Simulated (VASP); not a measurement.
# Infrared lines of GaSb

GaSb (space group F4̄3m, No. 216), a = 6.053 Å. The modes were computed with LDA in VASP (10 × 10 × 10 k-points), at the computed lattice constants. Each line is drawn with a width of 6 cm⁻¹, chosen for the plot; the lines are those of transverse modes, and the longitudinal ones of polar modes lie higher.

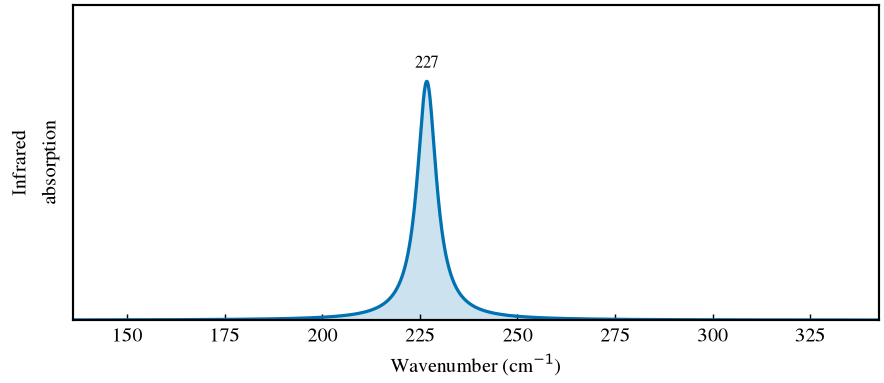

With two atoms in the primitive cell there are 3 optical modes. The two transverse ones lie at 226.8 cm⁻¹; the longitudinal one is lifted by its electric field.

The run (VASP, DFPT phonons and dielectric response, LDA, GaSb, 2 atoms, k-mesh 10×10×10, cutoff 450 eV) took 72 s on 8 MPI ranks of AMD EPYC 7R43 (Zen 3), shared host.
